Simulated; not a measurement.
# Run report: CH7BO3, single-point calculation

CH7BO3, computed with RKS r2SCAN0-D4/def2-TZVPP.

The geometry is the product side of a reaction. The reaction was set up to form B1–O6 and C2–H5 and to break B1–C2 and H5–O6 (atoms counted from 1 in the order of the input); sticks are drawn by distance alone. The geometry comes from this level: PBE0-D4/def2-TZVP.

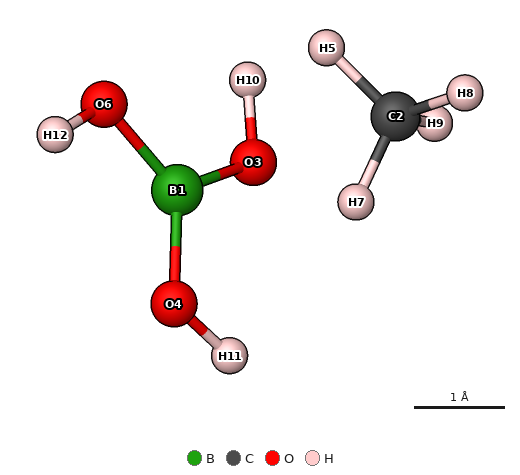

Figure 1. The structure (ball-and-stick view, seen at a tilt; atoms are numbered from 1 in the order of the input). Bond lengths as drawn: B–O 1.37 Å, C–H 1.09 Å and H–O 0.96 Å.

Input file
```yaml
crystal:
  periodic: [false, false, false]
  atoms:
    - {symbol: B, position_ang: [-0.955454, 0.455410, -0.971971]}
    - {symbol: C, position_ang: [1.338157, -0.637802, 1.361324]}
    - {symbol: O, position_ang: [-1.091564, -0.821481, -1.438340]}
    - {symbol: O, position_ang: [-1.763455, 0.905140, 0.033615]}
    - {symbol: H, position_ang: [1.851942, -0.079243, 0.579060]}
    - {symbol: O, position_ang: [-0.014518, 1.284067, -1.514593]}
    - {symbol: H, position_ang: [0.609719, 0.010043, 1.848913]}
    - {symbol: H, position_ang: [2.063071, -0.989652, 2.095075]}
    - {symbol: H, position_ang: [0.823811, -1.490363, 0.918197]}
    - {symbol: H, position_ang: [-0.467940, -1.018701, -2.140422]}
    - {symbol: H, position_ang: [-2.379019, 0.232140, 0.331715]}
    - {symbol: H, position_ang: [-0.014748, 2.150644, -1.102574]}
basis:
  gaussian: {orbitals: def2-TZVPP}
hamiltonian: {xc: {name: r2SCAN0}, dispersion: d4}
```

Machine: 8 threads of Arm Neoverse V2, 23 GiB of memory available, shared host.

Launch command:
```bash
dft run in.yaml --threads 8 --pin off --events-out ev --progress --plain --max-ram 19148MiB
```

What the program printed
```
Functional definition: r2SCAN0
  name "r2SCAN0"
  cite "Bursch, Neugebauer, Ehlert & Grimme, J. Chem. Phys. 156, 134105 (2022) doi:10.1063/5.0086040"
  cite "Furness, Kaplan, Ning, Perdew & Sun, J. Phys. Chem. Lett. 11, 8208 (2020) doi:10.1021/acs.jpclett.0c02405"
  cite "Furness, Kaplan, Ning, Perdew & Sun, J. Phys. Chem. Lett. 11, 9248 (2020) doi:10.1021/acs.jpclett.0c03077"
  parent r2scan
  parameter a = 0.25
  parameter k0 = 0.174
  parameter k1 = 0.065
  parameter a1 = 4.9479
  exchange = (1 - a)*r2scan_x(k0 = k0, k1 = k1, a1 = a1) + a*exact_x
  correlation = r2scan_c
1215 factors; their error is unknown
mean field evaluation 1: about -7959.4419 eV, gradient 8.5e1 eV
mean field evaluation 2: about -7955.3297 eV, gradient 9.8e1 eV
mean field evaluation 4: about -7971.5671 eV, gradient 2.2e0 eV
mean field evaluation 8: about -7971.5811 eV, gradient 6.6e-2 eV
mean field evaluation 16: about -7971.5926 eV, gradient 1.2e-5 eV
mean field -7971.59260923 eV, -292.9506250496 hartree, gradient 1.3e-5 eV, S^2 0.000000; 0 other end points of the search recorded, 0 dependent functions left out
reference -7971.59261952 eV, -292.9506254278 hartree; 21, 21 occupied and 232, 232 virtual orbitals, 1215 factors
Total energy: -7971.64236561 eV, -292.9524535630 hartree
```

Key numbers

- outcome: converged
- total energy: −7971.6424 eV
- mean-field energy: −7971.5926 eV
- dispersion energy: −0.0497 eV
- SCF solution under orbital rotations: stable
- wall time: 2 s (CPU time 13 s)
- peak memory: 0.51 GiB
